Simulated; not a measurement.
# C₃H₈BN: reading failed and doubtful runs

Aim: try 3 inputs for C₃H₈BN as typed, read how each ends, and find what has to change.

Computed with an electronic-structure code, Gaussian basis. Level: the settings change from run to run.

### 1 The relaxed structure

An earlier PBE0-D4 in a triple-zeta def2 set relaxation fixed the geometry.

13 atoms, charge 0, spin multiplicity 1.

Atoms are counted from 1 here; the program's logs count them from 0.

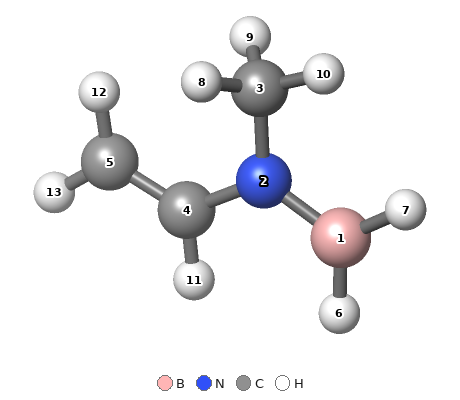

The structure; boron pink, nitrogen blue, carbon grey, hydrogen white; atoms are numbered from 1 in the order of the file.

### 2 Try 1

File in.yaml:

```yaml
crystal:
  periodic: [false, false, false]
  atoms:
    - {symbol: B, position_ang: [-0.142637, 0.278795, -1.824442]}
    - {symbol: N, position_ang: [0.039672, 0.136144, -0.535806]}
    - {symbol: C, position_ang: [1.297709, 0.417084, 0.152684]}
    - {symbol: C, position_ang: [-0.930932, -0.432183, 0.267910]}
    - {symbol: C, position_ang: [-0.903178, -0.683076, 1.605033]}
    - {symbol: H, position_ang: [-1.229623, 0.089966, -2.342144]}
    - {symbol: H, position_ang: [0.704437, 0.881792, -2.500932]}
    - {symbol: H, position_ang: [1.689927, -0.438292, 0.570743]}
    - {symbol: H, position_ang: [1.152690, 1.146012, 1.016628]}
    - {symbol: H, position_ang: [1.956017, 0.843511, -0.531463]}
    - {symbol: H, position_ang: [-1.923236, -0.613462, -0.231554]}
    - {symbol: H, position_ang: [-0.026322, -0.524270, 2.173435]}
    - {symbol: H, position_ang: [-1.726420, -1.093603, 2.077347]}
basis:
  gaussian: {orbitals: cc-pVTZ-PP}
hamiltonian: {xc: {name: rPW86-PBE}, dispersion: d3bj}
output: {forces: true}
```

On the command line:

```sh
$ dft run in.yaml --threads 4 --pin off --events-out ev --progress --plain --max-ram 10444MiB
```

The program printed:

```text
Functional definition: rPW86-PBE
  name "rPW86-PBE"
  cite "Murray, Lee & Langreth, J. Chem. Theory Comput. 5, 2754 (2009) doi:10.1021/ct900365q"
  cite "Perdew, Burke & Ernzerhof, Phys. Rev. Lett. 77, 3865 (1996) doi:10.1103/PhysRevLett.77.3865"
  parent pbe
  exchange = rpw86_x
  correlation = pbe_c
Error: <dir> the basis set cc-pVTZ-PP has no functions for B
```

It took 0.05 s on 4 threads of Intel Xeon Platinum 8488C, shared host.

What is wrong: The program refused the input. The basis set is misnamed or doesn't suit the job. Its coordinates are also moved off the relaxed structure (shortest distance 1.03 Å, against 1.08 Å), and have to be restored too. To mend it, name an orbital basis set that the library holds for every element here.

### 3 Try 2

File in.yaml:

```yaml
crystal:
  periodic: [false, false, false]
  atoms:
    - {symbol: B, position_ang: [-0.146628, 0.340883, -1.702928]}
    - {symbol: N, position_ang: [0.035255, 0.114936, -0.449239]}
    - {symbol: C, position_ang: [1.185337, 0.392466, 0.164414]}
    - {symbol: C, position_ang: [-0.892290, -0.393675, 0.276694]}
    - {symbol: C, position_ang: [-0.822543, -0.647025, 1.472280]}
    - {symbol: H, position_ang: [-1.120513, 0.087883, -2.146527]}
    - {symbol: H, position_ang: [0.673855, 0.777998, -2.289622]}
    - {symbol: H, position_ang: [1.587917, -0.440941, 0.560157]}
    - {symbol: H, position_ang: [1.040745, 1.053467, 0.909666]}
    - {symbol: H, position_ang: [1.824428, 0.781734, -0.499504]}
    - {symbol: H, position_ang: [-1.727792, -0.579912, -0.235168]}
    - {symbol: H, position_ang: [-0.009028, -0.477124, 2.019933]}
    - {symbol: H, position_ang: [-1.609973, -1.042797, 1.933552]}
basis:
  gaussian: {orbitals: cc-pVTZ}
hamiltonian: {xc: {name: wB97M-V}, dispersion: d4}
output: {forces: true}
```

Same command.

The program printed:

```text
Error: invalid value for `hamiltonian.dispersion`: no damping is tabulated for this functional; type it, or the functional that lends it
```

It took 0.05 s on 4 threads of Intel Xeon Platinum 8488C, shared host.

Diagnosis: Refused before any calculation. The dispersion term doesn't go with the functional. Its coordinates are also moved off the relaxed structure (shortest distance 0.99 Å, against 1.08 Å), and have to be restored too. Fix: leave the dispersion key out, since this functional holds its own nonlocal correlation.

### 4 Try 3

File in.yaml:

```yaml
crystal:
  periodic: [false, false, false]
  atoms:
    - {symbol: B, position_ang: [-0.159378, 0.370526, -1.851008]}
    - {symbol: N, position_ang: [0.038320, 0.124930, -0.488303]}
    - {symbol: C, position_ang: [1.288410, 0.426593, 0.178711]}
    - {symbol: C, position_ang: [-0.969881, -0.427908, 0.300754]}
    - {symbol: C, position_ang: [-0.894068, -0.703288, 1.600305]}
    - {symbol: H, position_ang: [-1.217949, 0.095525, -2.333181]}
    - {symbol: H, position_ang: [0.732451, 0.845650, -2.488720]}
    - {symbol: H, position_ang: [1.725996, -0.479283, 0.608866]}
    - {symbol: H, position_ang: [1.131245, 1.145073, 0.988767]}
    - {symbol: H, position_ang: [1.983074, 0.849711, -0.542939]}
    - {symbol: H, position_ang: [-1.878035, -0.630339, -0.255617]}
    - {symbol: H, position_ang: [-0.009813, -0.518613, 2.195580]}
    - {symbol: H, position_ang: [-1.749971, -1.133475, 2.101687]}
basis:
  gaussian: {orbitals: def2-TZVP, nuclear_model: gaussian}
hamiltonian: {xc: {name: HF}}
correlation: {method: mp2, frozen_orbitals: {B: 9}}
scf: {lower_state_search: full}
output: {forces: true}
```

The command is unchanged.

The program printed:

```text
Functional definition: HF
  name "HF"
  cite "Fock, Z. Phys. 61, 126 (1930) doi:10.1007/BF01340294"
  parent pbe
  exchange = exact_x
  correlation = 0
Error: "frozen_orbitals" has no count for N
```

Wall time 0.05 s (4 threads of Intel Xeon Platinum 8488C, shared host).

What is wrong: Refused before any calculation. Frozen orbitals are typed for one element alone, and the program wants a count for each. To mend it, leave frozen_orbitals out, or give every element a count that its core really has.

### 5 How the tries ended

| try | level | ended | cause | time |
| --- | --- | --- | --- | --- |
| 1 | rPW86-PBE/cc-pVTZ-PP | refused | the basis set is misnamed or doesn't suit the job | 0.05 s |
| 2 | wB97M-V/cc-pVTZ | refused | the dispersion term doesn't go with the functional | 0.05 s |
| 3 | MP2/def2-TZVP | refused | frozen orbitals are typed for one element alone, and the program wants a count for each | 0.05 s |

3 refused. A refusal costs next to no computing time.
